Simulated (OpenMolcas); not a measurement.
Multiconfigurational calculation, with input and output: V⁴⁺

V⁴⁺, among 4 point charges of −1.5 e at 1.75 Å, tetrahedron (Td), whose field is part of the energies. Computed at this level: state-averaged CASSCF, active space 1 electron in the shell 3d, basis ANO-RCC-VDZP, DKH2 scalar Hamiltonian, spin-orbit coupling by RASSI with atomic mean-field integrals (OpenMolcas).

## Input file
```
&GATEWAY
Coord
1

V 0.0 0.0 0.0
Basis=ANO-RCC-VDZP
Group=NoSym
NoMove
AngMom=0.0 0.0 0.0
AMFI
XField
4 Angstrom 0
1.010363 1.010363 1.010363 -1.500000
1.010363 -1.010363 -1.010363 -1.500000
-1.010363 1.010363 -1.010363 -1.500000
-1.010363 -1.010363 1.010363 -1.500000
&SEWARD
&RASSCF
FileOrb=start.orb
Symmetry=1
Spin=2
nActEl=1 0 0
Inactive=9
Ras2=5
CIRoot=5 5 1
SDav=5
CIMx=300
Iter=120 100
PrWF=0.3
OrbListing=Nothing
MaxOrb=0
>>> COPY $Project.JobIph JOB001
&RASSI
NrOfJobIphs=1 5
1 2 3 4 5
IphNames
JOB001
EJob
SpinOrbit
DIPRint=1.0
SOCoupling=1000.0
Subsets=2
Property=9
'ANGMOM' 1 'ANGMOM' 2 'ANGMOM' 3 'MLTPL  1' 1 'MLTPL  1' 2 'MLTPL  1' 3
'AMFI' 1 'AMFI' 2 'AMFI' 3
SOProperty=3
'ANGMOM' 1 'ANGMOM' 2 'ANGMOM' 3
```

The file start.orb holds starting orbitals from an earlier step. A driver script formed the levels outside the program, from RASSI's spin-orbit matrix and the active-space energies, averaged over the components of each term or state.

Hardware: 1 thread of Arm Neoverse V1, 24 GiB of memory available, shared host.

Command:
```bash
OMP_NUM_THREADS=1 MOLCAS_MEM=1689 MOLCAS_PROJECT=a pymolcas a.inp > a.log  # once for each step of the input, in one work folder
```

## Output (extracts)
```
--- SEWARD ---
Basis set label: V.ANO-RCC...5S4P2D1F.

      Electronic valence basis set:
      ------------------
      Associated Effective Charge  23.000000 au
      Associated Actual Charge     23.000000 au
      Nuclear Model: Point charge

      Shell  nPrim  nBasis  Cartesian Spherical Contaminant
         s      21       5        X
         p      15       4        X
         d      10       2                 X
         f       6       1                 X
                  Relativistic Douglas-Kroll-Hess integrals:
                    - DKH order of Hamiltonian: 2
                    - DKH order of Properties : 0
                  Atomic mean-field integrals
--- RASSCF ---
Wave function specifications:
      -----------------------------

      Number of closed shell electrons          18
      Number of electrons in active shells       1
      Max number of holes in RAS1 space          0
      Max nr of electrons in RAS3 space          0
      Number of inactive orbitals                9
      Number of active orbitals                  5
      Number of secondary orbitals              20
      Spin quantum number                      0.5
      State symmetry                             1
Orbital specifications:
      -----------------------

      Symmetry species                           1
                                                 a
      Frozen orbitals                            0
      Inactive orbitals                          9
      Active orbitals                            5
      RAS1 orbitals                              0
      RAS2 orbitals                              5
      RAS3 orbitals                              0
      Secondary orbitals                        20
      Deleted orbitals                           0
      Number of basis functions                 34
      Number of CSFs                             5
      Number of root(s) required                 5
      Iter CI   SX   CI       RASSCF       Energy    max ROT     max BLB   max BLB  Level Ln srch  Step   QN
          iter iter root      energy       change     param      element    value   shift minimum  type update
 Nr of preliminary CI iterations:   1
        1   1    7    0  -951.67582514    0.00E+00  -3.23E-01*   7  20 1 -5.29E-01*  0.09   0.00    SX    NO
        2   1    6    0  -951.94379921   -2.68E-01* -2.30E-02    9  22 1  7.01E-02*  0.24   0.00    SX    NO
        3   1    6    0  -951.94627032   -2.47E-03*  7.21E-03    9  19 1  5.02E-03*  0.22   0.00    SX    NO
        4   1    5    0  -951.94633783   -6.75E-05* -1.25E-03    8  13 1  1.44E-03*  0.23   0.00    SX    NO
        5   1    5    0  -951.94634180   -3.96E-06* -3.12E-04    8  13 1  5.68E-04*  0.22   1.00    QN   YES
        6   1    5    0  -951.94634225   -4.54E-07*  9.05E-05    7  11 1  1.50E-04*  0.22   1.27    QN   YES
        7   1    4    0  -951.94634228   -3.45E-08*  2.46E-05    7  17 1 -1.76E-05   0.22   0.96    QN   YES
        8   1    3    0  -951.94634229   -5.90E-10  -3.54E-06    8  18 1 -2.15E-06   0.22   0.94    QN   YES
      Convergence after  8 iterations
        9   1    3    0  -951.94634229   -1.33E-11  -3.54E-06    9  19 1 -2.47E-07   0.22   0.94    QN   YES
      Natural orbitals and occupation numbers for root  1
      sym 1:  -0.000000  -0.000000   1.000000   0.000000   0.000000
      Natural orbitals and occupation numbers for root  2
      sym 1:   0.000000   0.000000   0.000000   0.000000   1.000000
      Natural orbitals and occupation numbers for root  3
      sym 1:   1.000000  -0.000000  -0.000000   0.000000   0.000000
::    RASSCF root number  1 Total energy:   -951.95286911
::    RASSCF root number  2 Total energy:   -951.95286911
::    RASSCF root number  3 Total energy:   -951.94199107
::    RASSCF root number  4 Total energy:   -951.94199107
::    RASSCF root number  5 Total energy:   -951.94199107
--- RASSI ---
SPIN-FREE ENERGIES:
  (Shifted by EMIN (a.u.) =       -951.9528691060)

 SF State       Relative EMIN(au)   Rel lowest level(eV)    D:o, cm**(-1)      L_eff

     1             0.0000000000        0.0000000000              0.0000         2.0
     2             0.0000000000        0.0000000000              0.0000         2.0
     3             0.0108780350        0.2960064129           2387.4527         2.0
     4             0.0108780350        0.2960064129           2387.4527         2.0
     5             0.0108780350        0.2960064129           2387.4527         2.0
     Dipole printing threshold changed to   1.00000000E+00

++ Dipole transition strengths (spin-free states):
   -----------------------------------------------
     for osc. strength at least  1.00000000E+00

  ( Max oscillator strength is only    3.8057425905190912E-008 )
--
Eigenvalues of complex Hamiltonian:
   -----------------------------------
  (Shifted by EMIN (a.u.) =       -951.9528691060)

 SO State       Relative EMIN(au)   Rel lowest level(eV)    D:o, cm**(-1)     J-value

     1            -0.0001662041        0.0000000000              0.0000         1.3
     2            -0.0001662041        0.0000000000              0.0000         1.2
     3            -0.0001662041        0.0000000000              0.0000         1.9
     4            -0.0001662041        0.0000000000              0.0000         1.9
     5             0.0105098615        0.2905105432           2343.1256         1.8
     6             0.0105098615        0.2905105432           2343.1256         1.8
     7             0.0105098615        0.2905105432           2343.1256         1.4
     8             0.0105098615        0.2905105432           2343.1256         1.4
     9             0.0119467902        0.3296113665           2658.4950         2.0
    10             0.0119467902        0.3296113665           2658.4950         2.0
Weights of the five most important spin-orbit-free states for each spin-orbit state.

 SO State  Total energy (au)           Spin-free states, spin, and weights
 -------------------------------------------------------------------------------------------------------
    1        -0.000166       2 0.5  0.9199    1 0.5  0.0646    3 0.5  0.0097    4 0.5  0.0050    5 0.5  0.0009
    2        -0.000166       2 0.5  0.8530    1 0.5  0.1314    4 0.5  0.0087    3 0.5  0.0050    5 0.5  0.0019
    3        -0.000166       1 0.5  0.8792    2 0.5  0.1052    5 0.5  0.0090    3 0.5  0.0055    4 0.5  0.0011
    4        -0.000166       1 0.5  0.8936    2 0.5  0.0908    5 0.5  0.0091    4 0.5  0.0059    3 0.5  0.0006
    5         0.010510       5 0.5  0.6563    4 0.5  0.1644    3 0.5  0.1637    1 0.5  0.0154    2 0.5  0.0002
    6         0.010510       5 0.5  0.6563    3 0.5  0.1644    4 0.5  0.1637    1 0.5  0.0154    2 0.5  0.0002
    7         0.010510       4 0.5  0.4926    3 0.5  0.4918    2 0.5  0.0154    1 0.5  0.0002    5 0.5  0.0000
    8         0.010510       3 0.5  0.4926    4 0.5  0.4918    2 0.5  0.0154    1 0.5  0.0002    5 0.5  0.0000
    9         0.011947       3 0.5  0.3333    5 0.5  0.3333    4 0.5  0.3333    2 0.5  0.0000    1 0.5  0.0000
   10         0.011947       3 0.5  0.3333    5 0.5  0.3333    4 0.5  0.3333    2 0.5  0.0000    1 0.5  0.0000
 -------------------------------------------------------------------------------------------------------
```

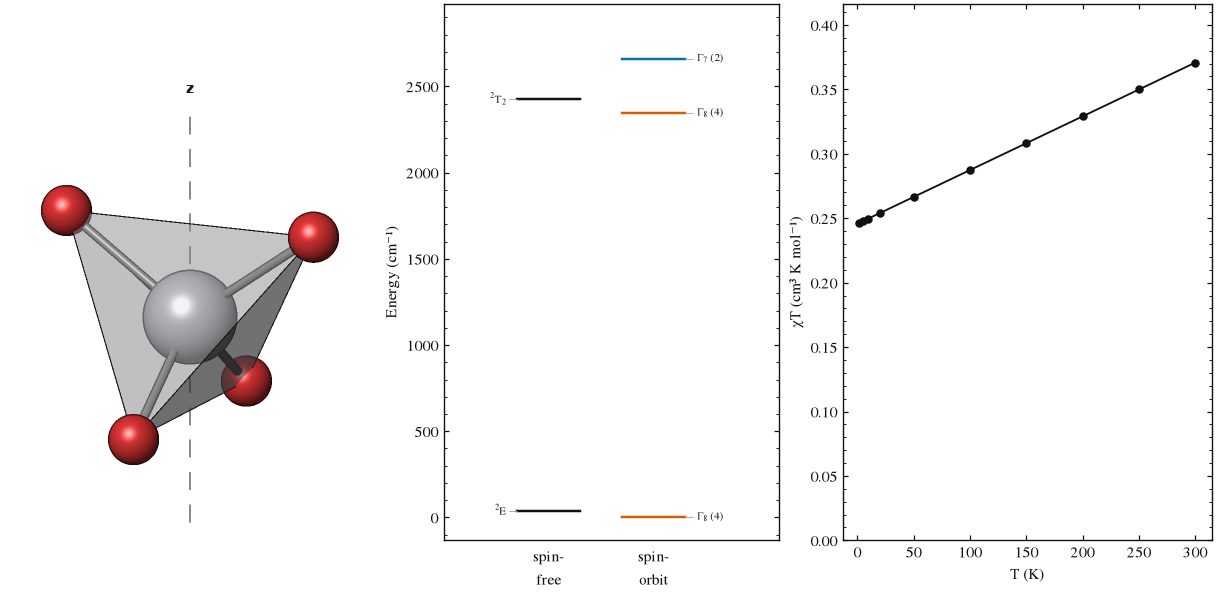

*V⁴⁺ (3d) among 4 point charges of −1.5 e at 1.75 Å, arranged as: tetrahedron (Td), with its levels and susceptibility. Labels give the representation in O, Td, D4 or D3 as the site allows (double group for half-integer spin) where it could be assigned and, in brackets, the degeneracy; spin-free states, where drawn, share the zero of the spin-orbit levels. Powder susceptibility by Van Vleck's formula.*

The ground level is Γ₈, 4-fold degenerate, 100 % from states of spin multiplicity 2. The next level lies at 2,340 cm⁻¹ (Γ₈). The lowest spin-free state is ²E, from the free-ion D term; of the same spin there follows at 2,390 cm⁻¹ (²T₂) above it. A ligand-field fit to the spin-free states gives |10Dq| = 2,390 cm⁻¹. χT is 0.246 cm³ K mol⁻¹ at 2 K and 0.371 at 300 K, an effective moment of 1.72 μB.

## Key numbers

```
                                 quantity               value
                                  outcome           converged
      energy of the lowest spin-free term  −951.95287 hartree
    energy of the lowest spin-orbit level  −951.95304 hartree
largest spread among components of a term            0.0 cm⁻¹
                                wall time               1.6 s
```

## Remarks

Limits: point charges lack covalency, field too small at true ligand charges.
